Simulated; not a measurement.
**Do the potentials matter for GW? NaCl (Halite) at Γ**

How far do the atomic datasets move the G0W0 levels of NaCl (Halite)?

Method: G0W0 on PBE, plane waves, several kinds of atomic data.

## (1) The structure

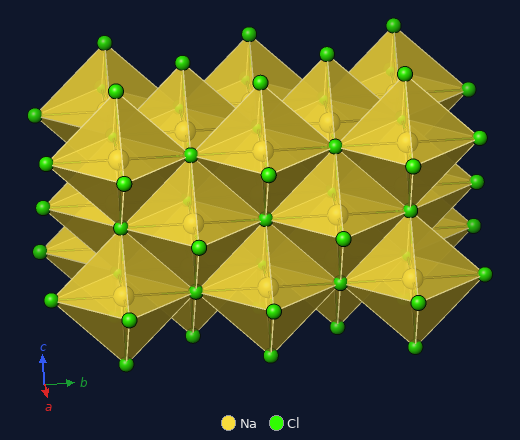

The cell as given, slightly off an axis (sodium yellow, chlorine green). 1×2×1 cells are drawn. This picture shows the conventional cell, with its axes. Some periodic images of atoms are drawn too.

Coordinates:

```cif
data_structure
_symmetry_space_group_name_H-M 'P 1'
_symmetry_Int_Tables_number 1
_cell_length_a 3.9882
_cell_length_b 3.9882
_cell_length_c 3.9882
_cell_angle_alpha 60.000
_cell_angle_beta 60.000
_cell_angle_gamma 60.000
_cell_volume 44.85
loop_
_atom_site_label
_atom_site_type_symbol
_atom_site_fract_x
_atom_site_fract_y
_atom_site_fract_z
_atom_site_occupancy
Na1 Na 0.00000 0.00000 0.00000 1
Cl2 Cl 0.50000 0.50000 0.50000 1
```

The cell and positions come from the Crystallography Open Database and are kept as given unless a step says otherwise.

## (2) PAW set soft_1 data

G0W0 replaces the xc potential by the self-energy, built once from these orbitals. Only a window of levels is corrected, while the sums run over the empty bands that the input names. This step takes PAW set soft_1 files.

This step: G0W0 on PBE, plane waves, PAW; PAW set soft_1.

input.yaml reads:

```yaml
crystal:
  lattice:
    - [0.0, 2.82005, 2.82005]
    - [2.82005, 0.0, 2.82005]
    - [2.82005, 2.82005, 0.0]
  atoms:
    - { symbol: Na, position: [0.0, 0.0, 0.0] }
    - { symbol: Cl, position: [0.5, 0.5, 0.5] }
kpoints:
  mp_grid: { grid: [4, 4, 4] }
hamiltonian:
  xc: pbe
  pseudopotentials: { kind: paw, paw: { folder: soft_1 } }
scf:
  occupations: { method: fixed }
gw:
  n_empty_bands: 187
  ecut_chi: 150.0
  qp_bands: [v6, c3]
  qp_kpoints: [[0, 0, 0]]
  screening: { model: contour_deformation }
```

Started as:

```console
> dft run input.yaml --threads 4 --pin off --max-ram 138240MiB --backend cuda --events-out ev --progress --plain --runs-dir out --devices 1 --max-vram 26GiB
```

Numbers of over 12 decimals in the logs are rounded to 6 here.

The program printed:

```text
GPUs: using 1 of 1 available (devices: 1).
Engine: dft, x86_64-unknown-linux-gnu
Pseudopotentials: kind: paw
Pseudopotential: Na, paw, valence charge 9, recommended cutoff 420 eV (normal), soft_1/Na.paw
Pseudopotential: Cl, paw, valence charge 7, recommended cutoff 420 eV (normal), soft_1/Cl.paw
Functional definition: PBE
  parameter kappa = 0.804
  parameter beta = 0.066725
  exchange = pbe_x(kappa = kappa, mu = beta*pi^2/3)
  correlation = pbe_c(beta = beta)
device memory: the entry about to start is reckoned to put 1.0 GiB on a device that reports 60.7 GiB free (of which the cap on the GPU budget leaves the run 26.0 GiB)
GPU FFT provider: cuFFT
GPU libraries: cuBLAS 13.8.2, cuFFT 12.4.0, cuSOLVER 12.3.4
Crystal: 2 atoms, lattice volume = 44.854 Å³
Basis set: ecut = 420 eV, 893 PW (Γ)
Bands: 12, of which v1, the nominal top of the filled ones, is band 8 counted from 1 (7 counted from 0)
Symmetry: 48 space group operations
Space group: Fm-3m (ITA 225), of the structure as read, at distance tolerance 3.6e-5 Å
k-points: 8 of 64
Non-local potential: Na, projectors of the file, l = 0: 3, l = 1: 2, l = 2: 1
Non-local potential: Cl, projectors of the file, l = 0: 2, l = 1: 2, l = 2: 1
PAW form: soft (Blöchl's): semilocal exchange-correlation on the pseudo side does not see the compensation charge
PAW one-centre angular grid: Na, 110 points (default); XC on 64 Gauss nodes
PAW one-centre angular grid: Cl, 110 points (default); XC on 64 Gauss nodes
Initial density: superposition of atomic densities (chi_scale 0.1, normalization cell, long waves kept (reshape's long-wave potential 0.00 eV rms))
Initial wavefunctions: pseudopotential atomic-orbital guess
GPU buffer pool allocated for 19683 grid points (all kernels)
GPU transforms: local potential and band sums: pruned to the plane-wave sphere, on 25×27×27
Functional: x = pbe(κ = 0.804, μ = 0.219515), c = pbe(β = 0.066725)
SCF iter   1: F=—  HF=-2570.515626 eV  |F-HF|=—  |Δ(HF+E_count)|=         —  Δρ=7.36e-2  dr2=1.93e0  ethr=3.10e-3  ⟨swp⟩=4.8  Hψ=562  notcnv=0  defer=11
preconditioner: auto → none  [insulator: Δε(μ)=3.965 eV  Ē_g=12.723 eV  n_scr=14 (ndim 8)  ℏωp=15.7 eV  f_vac=0.000  ε∞_Penn≈2.5]
SCF iter   2: F=—  HF=-2569.575198 eV  |F-HF|=—  |Δ(HF+E_count)|=   9.40e-1  Δρ=1.47e-2  dr2=1.14e-1  ethr=3.10e-3  ⟨swp⟩=3.0  Hψ=281  notcnv=0  defer=10
SCF iter   3: F=—  HF=-2569.550256 eV  |F-HF|=—  |Δ(HF+E_count)|=   2.49e-2  Δρ=5.40e-3  dr2=1.20e-2  ethr=7.12e-4  ⟨swp⟩=3.0  Hψ=173  notcnv=0  defer=13
SCF iter   4: F=—  HF=-2569.551099 eV  |F-HF|=—  |Δ(HF+E_count)|=   8.43e-4  Δρ=1.26e-3  dr2=1.07e-3  ethr=7.53e-5  ⟨swp⟩=2.8  Hψ=189  notcnv=0  defer=14
SCF iter   5: F=—  HF=-2569.551338 eV  |F-HF|=—  |Δ(HF+E_count)|=   2.39e-4  Δρ=2.22e-4  dr2=1.70e-5  ethr=6.71e-6  ⟨swp⟩=2.0  Hψ=147  notcnv=0  defer=13
SCF iter   6: F=—  HF=-2569.551370 eV  |F-HF|=—  |Δ(HF+E_count)|=   3.13e-5  Δρ=3.28e-5  dr2=3.16e-7  ethr=1.06e-7  ⟨swp⟩=2.0  Hψ=179  notcnv=0  defer=13
SCF iter   7: F=-2569.551369 eV  HF=-2569.551369 eV  |F-HF|=2.71e-9  |Δ(HF+E_count)|=   1.49e-7  Δρ=2.81e-6  dr2=1.51e-9  ethr=6.25e-10  ⟨swp⟩=6.4  Hψ=500  notcnv=0
SCF 1 converged in 7 iterations: F = -2569.551369 eV  dr2 = 1.51e-9
[...]
device memory: the entry about to start is reckoned to put 1.4 GiB on a device that reports 60.6 GiB free (of which the cap on the GPU budget leaves the run 26.0 GiB)
NSCF: frozen V_eff on 8 k-points
[...]
device memory: the entry about to start is reckoned to put 3.6 GiB on a device that reports 60.6 GiB free (of which the cap on the GPU budget leaves the run 26.0 GiB)
NSCF: frozen V_eff on 8 k-points
G₀W₀ screening: q 1/8
[... further progress lines ...]
device memory: the entry about to start is reckoned to put 0.3 GiB on a device that reports 60.5 GiB free (of which the cap on the GPU budget leaves the run 26.0 GiB)
NSCF: frozen V_eff on 1 k-points
SCF converged after 7 iterations
Free energy (F): -2569.551369 eV
Harris-Foulkes:  -2569.551369 eV  (|F-HF|=2.71e-9)
Internal energy: -2569.551369 eV  (E = F + TS)
E sigma→0 (E₀):  -2569.551369 eV
Fermi energy:    1.047697 eV
--- Per-component energies (eV) ---
  E_band       = -235.600409
  E_kinetic    = 267.224613
  E_local      = -1678.860986  (includes V_loc(G=0)·N_el)
  E_nonlocal   = 309.501615
  E_hartree    = 566.750490
  E_xc         = -145.563597
  E_vxc        = -165.457454  (∫ρ·V_xc dr)
  E_paw        = -952.466554  (= ΣΔE_a)
  E_vpaw       = -101.509911  (= ΣTr[D̂ρ^β])
  E_aug_tail   = 0.000100  (compensation charges beyond the density's cutoff)
  E_ewald      = -936.137051
  E_smearing   = -0.000000  (= −TS)
  E_closure    = 0.000000  (closes the sum)
  Σ components = -2569.551369   (vs F -2569.551369, Δ=0.00e0)
--- Band table (eV; the first three rows and the last of 8) ---
  k-point 0: bands = [... 4 lower, -11.6087, 1.0477, 1.0477, 1.0477, 6.1545, 12.0798, 12.0798, 12.0798]
  k-point 1: bands = [... 4 lower, -11.4466, -0.0469, 0.9123, 0.9123, 7.6237, 11.0210, 12.3513, 12.3513]
  k-point 2: bands = [... 4 lower, -11.2749, -0.8735, 0.7849, 0.7849, 8.3044, 11.6745, 11.9324, 11.9324]
  k-point 7: bands = [... 4 lower, -11.2103, -0.1373, -0.1373, 0.2964, 9.8437, 10.7179, 10.7179, 12.3572]
--- G₀W₀: contour deformation, 6 samples at zero and on the imaginary axis and 5 off it, 64 q-points, 187 empty bands' worth ---
  eigenvalues of the whole cell's RPA ε∞ on this k-mesh (on a slab, of 1 + 4πα/V) = 2.3643, 2.3643, 2.3643; static W/v taken at q = 0 is 0.422963
  bands read: the sum over 195 bands ends inside a degenerate multiplet in 1 slot, whose members it reads at an even weight; the widest, k=3: bands 195 to 196 (counted from 1) at 1/2 each
  `?` marks the rows in doubt; gw_qp.tsv's column doubts and the gw_qp event give each row's grounds
    ik  band        ε_KS         Σx   Σc(E_QP)       V_xc       Z   E_QP_lin       E_QP  E_QP is
     0     3    -19.7772   -45.1985     7.7352   -32.1737  0.8141   -25.5846   -25.0668  root ?
     0     4    -19.7772   -45.1985     7.7352   -32.1737  0.8141   -25.5846   -25.0668  root ?
     0     5    -11.6087   -27.3133     7.9749   -18.0420  0.6894   -12.8814   -12.9051  root
     0     6      1.0477   -21.1550     2.3813   -16.7840  0.7973    -0.9892    -0.9420  root
     0     7      1.0477   -21.1550     2.3813   -16.7840  0.7973    -0.9892    -0.9420  root
     0     8      1.0477   -21.1550     2.3813   -16.7840  0.7973    -0.9892    -0.9420  root
     0     9      6.1545    -5.2173    -3.2102    -9.2282  0.8574     6.9600     6.9552  root
     0    10     12.0798    -3.6687    -3.6128    -8.4538  0.8440    13.2663    13.2520  root
     0    11     12.0798    -3.6687    -3.6128    -8.4538  0.8440    13.2663    13.2520  root
```

It took 5.6 s on 1 × NVIDIA H100 80GB HBM3 (shared by 3 runs) with 4 threads of AMD EPYC 7R13 (Zen 3), shared host; peak memory 1 GiB; 5.8 s of CPU time.

Numbers from this step:

- bands summed: 195
- RPA ε∞ on this mesh (eigenvalues): 2.364, 2.364, 2.364
- plane waves in the screening matrix: 169
- q-points in the mesh: 64
- least direct G0W0 gap on the computed points: 7.897 eV

## (3) Hard PAW data

This step: G0W0 on PBE, plane waves, PAW.

Changes to input.yaml since step 2:

```diff
@@ -12,3 +12,3 @@
   xc: pbe
-  pseudopotentials: { kind: paw, paw: { folder: soft_1 } }
+  pseudopotentials: { kind: paw, source: dft }
 scf:
```

The program printed:

```text
GPUs: using 1 of 1 available (devices: 1).
[...]
GPU FFT provider: cuFFT
GPU libraries: cuBLAS 13.8.2, cuFFT 12.4.0, cuSOLVER 12.3.4
Crystal: 2 atoms, lattice volume = 44.854 Å³
Basis set: ecut = 700 eV, 1917 PW (Γ)
Bands: 12, of which v1, the nominal top of the filled ones, is band 8 counted from 1 (7 counted from 0)
[... 1 set-up line left out ...]
[...]
k-points: 8 of 64
[...]
GPU buffer pool allocated for 64000 grid points (all kernels)
[...]
SCF iter   1: F=—  HF=-2570.935617 eV  |F-HF|=—  |Δ(HF+E_count)|=         —  Δρ=1.10e-1  dr2=3.22e0  ethr=3.10e-3  ⟨swp⟩=5.0  Hψ=516  notcnv=0  defer=7
[...]
SCF iter   7: F=-2569.418913 eV  HF=-2569.418913 eV  |F-HF|=2.55e-10  |Δ(HF+E_count)|=   2.10e-7  Δρ=3.02e-6  dr2=2.21e-9  ethr=6.25e-10  ⟨swp⟩=6.5  Hψ=524  notcnv=0
SCF 1 converged in 7 iterations: F = -2569.418913 eV  dr2 = 2.21e-9
[...]
NSCF: frozen V_eff on 8 k-points
[...]
G₀W₀ screening: q 1/8
[... further progress lines ...]
[...]
SCF converged after 7 iterations
Free energy (F): -2569.418913 eV
[...]
Internal energy: -2569.418913 eV  (E = F + TS)
E sigma→0 (E₀):  -2569.418913 eV
Fermi energy:    0.985057 eV
[...]
--- Band table (eV; the first three rows and the last of 8) ---
  k-point 0: bands = [... 4 lower, -11.6713, 0.9851, 0.9851, 0.9851, 6.0925, 12.0194, 12.0194, 12.0194]
  k-point 1: bands = [... 4 lower, -11.5092, -0.1094, 0.8495, 0.8495, 7.5624, 10.9609, 12.2928, 12.2928]
  k-point 2: bands = [... 4 lower, -11.3375, -0.9359, 0.7220, 0.7220, 8.2447, 11.6137, 11.8750, 11.8750]
  k-point 7: bands = [... 4 lower, -11.2730, -0.1995, -0.1995, 0.2338, 9.7833, 10.6578, 10.6578, 12.3002]
[...]
0     3    -19.8428   -45.1989     7.6826   -32.1742  0.8132   -25.7038   -25.1850  root ?
     0     4    -19.8428   -45.1989     7.6826   -32.1742  0.8132   -25.7038   -25.1850  root ?
     0     5    -11.6713   -27.3149     7.9549   -18.0431  0.7109   -12.9815   -12.9882  root
     0     6      0.9851   -21.1556     2.3874   -16.7844  0.7977    -1.0456    -0.9988  root
     0     7      0.9851   -21.1556     2.3874   -16.7844  0.7977    -1.0456    -0.9988  root
     0     8      0.9851   -21.1556     2.3874   -16.7844  0.7977    -1.0456    -0.9988  root
     0     9      6.0925    -5.1963    -3.2308    -9.2127  0.8577     6.8826     6.8780  root
     0    10     12.0194    -3.6739    -3.6322    -8.4573  0.8442    13.1842    13.1705  root
     0    11     12.0194    -3.6739    -3.6322    -8.4573  0.8442    13.1842    13.1705  root
```

Elapsed: 5.8 s, on 1 × NVIDIA H100 80GB HBM3 (shared by 3 runs) with 4 threads; peak memory 1.1 GiB; 7.2 s of CPU time.

This step gave:

```yaml
bands_summed: 195
rpa_eps_infinity_on_this_mesh_eigenvalues: 2.369, 2.369, 2.369
plane_waves_in_the_screening_matrix: 169
q_points_in_the_mesh: 64
least_direct_g0w0_gap_on_the_computed_points: 7.877 eV
```

## (4) Norm-conserving data

This step: G0W0 on PBE, plane waves, norm-conserving pseudopotentials.

Changes to input.yaml since step 3:

```diff
@@ -12,3 +12,3 @@
   xc: pbe
-  pseudopotentials: { kind: paw, source: dft }
+  pseudopotentials: { kind: nc }
 scf:
```

The program printed:

```text
GPUs: using 1 of 1 available (devices: 1).
[...]
GPU FFT provider: cuFFT
GPU libraries: cuBLAS 13.8.2, cuFFT 12.4.0, cuSOLVER 12.3.4
Crystal: 2 atoms, lattice volume = 44.854 Å³
Basis set: ecut = 1197.300995 eV, 4279 PW (Γ)
Bands: 12, of which v1, the nominal top of the filled ones, is band 8 counted from 1 (7 counted from 0)
[... 1 set-up line left out ...]
[...]
k-points: 8 of 64
[...]
0     6      1.0610   -21.1598     2.3843   -16.7891  0.7977    -0.9723    -0.9254  root
     0     7      1.0610   -21.1598     2.3843   -16.7891  0.7977    -0.9723    -0.9254  root
     0     8      1.0610   -21.1598     2.3843   -16.7891  0.7977    -0.9723    -0.9254  root
     0     9      6.1690    -5.2033    -3.2271    -9.2177  0.8577     6.9609     6.9563  root
     0    10     12.0985    -3.6702    -3.6325    -8.4560  0.8442    13.2656    13.2518  root
     0    11     12.0985    -3.6702    -3.6325    -8.4560  0.8442    13.2656    13.2518  root
[key lines of the parts left out:]
SCF converged after 7 iterations
Free energy (F): -1693.811890 eV
Fermi energy:    1.061003 eV
```

Elapsed: 6.4 s, on 1 × NVIDIA H100 80GB HBM3 (shared by 3 runs) with 4 threads; peak memory 1.1 GiB; 8 s of CPU time.

This step gave:

| Quantity | Value |
| --- | --- |
| bands summed | 195 |
| RPA ε∞ on this mesh (eigenvalues) | 2.367, 2.367, 2.367 |
| plane waves in the screening matrix | 169 |
| least direct G0W0 gap on the computed points | 7.882 eV |

## (5) All-electron data

This step: G0W0 on PBE, plane waves, all-electron datasets made for the crystal.

Changes to input.yaml since step 4:

```diff
@@ -12,3 +12,3 @@
   xc: pbe
-  pseudopotentials: { kind: nc }
+  pseudopotentials: { kind: all_electron }
 scf:
```

The program printed:

```text
GPUs: using 1 of 1 available (devices: 1).
[...]
GPU FFT provider: cuFFT
GPU libraries: cuBLAS 13.8.2, cuFFT 12.4.0, cuSOLVER 12.3.4
Crystal: 2 atoms, lattice volume = 44.854 Å³
Basis set: ecut = 2805 eV, 15089 PW (Γ), exchange–correlation on 144×144×144 points (8 copies of the dense FFT grid, shifted against one another)
Bands: 18, of which v1, the nominal top of the filled ones, is band 14 counted from 1 (13 counted from 0)
[...]
0    12      1.5628   -21.1582     2.3636   -16.7903  0.7984    -0.4894    -0.4415  root
     0    13      1.5628   -21.1582     2.3636   -16.7903  0.7984    -0.4894    -0.4415  root
     0    14      1.5628   -21.1582     2.3636   -16.7903  0.7984    -0.4894    -0.4415  root
     0    15      6.6697    -5.1994    -3.2359    -9.2158  0.8581     7.4546     7.4502  root
     0    16     12.5958    -3.6731    -3.6378    -8.4582  0.8444    13.7567    13.7431  root
     0    17     12.5958    -3.6731    -3.6378    -8.4582  0.8444    13.7567    13.7431  root
[key lines of the parts left out:]
SCF converged after 7 iterations
Free energy (F): -16981.741838 eV
Fermi energy:    1.562783 eV
```

Elapsed: 12 s, on 1 × NVIDIA H100 80GB HBM3 (shared by 3 runs) with 4 threads; peak memory 1.8 GiB.

Numbers from this step:

```yaml
bands_summed: 201
rpa_eps_infinity_on_this_mesh_eigenvalues: 2.369, 2.369, 2.369
plane_waves_in_the_screening_matrix: 169
least_direct_g0w0_gap_on_the_computed_points: 7.892 eV
```

## (6) The levels at Γ

PBE levels at Γ, in eV from the top filled level at Γ, which need not be the valence top:

```tsv
band	PAW set soft_1	hard PAW	norm-conserving	all-electron
v6	-20.825	-20.828	-20.845	-20.828
v5	-20.825	-20.828	-20.845	-20.828
v4	-12.656	-12.656	-12.656	-12.656
v3	0.000	0.000	0.000	0.000
v2	0.000	0.000	0.000	0.000
v1	0.000	0.000	0.000	0.000
c1	5.107	5.107	5.108	5.107
c2	11.032	11.034	11.037	11.033
c3	11.032	11.034	11.037	11.033
```

G0W0 levels at Γ, in eV from the top filled level at Γ, which need not be the valence top:

```tsv
band	PAW set soft_1	hard PAW	norm-conserving	all-electron
v6	-24.125	-24.186	-24.203	-24.152
v5	-24.125	-24.186	-24.203	-24.152
v4	-11.963	-11.989	-11.978	-12.095
v3	0.000	0.000	0.000	0.000
v2	0.000	0.000	0.000	0.000
v1	0.000	0.000	0.000	0.000
c1	7.897	7.877	7.882	7.892
c2	14.194	14.169	14.177	14.185
c3	14.194	14.169	14.177	14.185
```

Times are wall times on 1 × NVIDIA H100 80GB HBM3 (shared by 3 runs) with 4 threads of AMD EPYC 7R13 (Zen 3), shared host, good to a factor of about two.

```tsv
data	cutoff (eV)	plane waves	electrons	time	host memory (GiB)
PAW set soft_1	420	893	16.0	5.6 s	1.0
hard PAW	700	1917	16.0	5.8 s	1.1
norm-conserving	1197	4279	16.0	6.4 s	1.1
all-electron	2805	15089	28.0	12 s	1.8
```

## (7) What came out

```json
{
 "PAW set soft_1": "direct gap at Γ 7.90 eV (start 5.11 eV)",
 "hard PAW": "direct gap at Γ 7.88 eV (start 5.11 eV)",
 "norm-conserving": "direct gap at Γ 7.88 eV (start 5.11 eV)",
 "all-electron": "direct gap at Γ 7.89 eV (start 5.11 eV)",
 "settings": "4×4×4 mesh, 187 empty bands, screening to 150 eV"
}
```

**Reading.** Against the all-electron run, the direct G0W0 gap at Γ differs by +0.01 eV (PAW set soft_1), −0.01 eV (hard PAW) and −0.01 eV (norm-conserving), and the starting gap by −0.0001, +0.001 and +0.001 eV. The largest difference in any level is +0.13 eV, for v4 on PAW set soft_1 data. All runs share mesh, empty bands and screening cutoff, which are modest; harder data converge more slowly in bands, so part of the differences is basis error.

[Paths, hosts, dates, memory and timing lines, banners, echoed tables and standing remarks are left out of the program output.]

[Logs are printed without paths, hosts, clocks, repeated set-up lines and the standing remarks that a program may print on its own settings, such as how far it seeks lower states.]

[Runs of the session that timed out or met a known fault of the program may be left out.]

[Cells called generated may have been cut or substituted from an entry of the Crystallography Open Database or the Materials Project.]

[Hosts, paths, dates, database ids (printed as entryN), source tags and the programs' standing remarks are cut or masked in the printed files.]
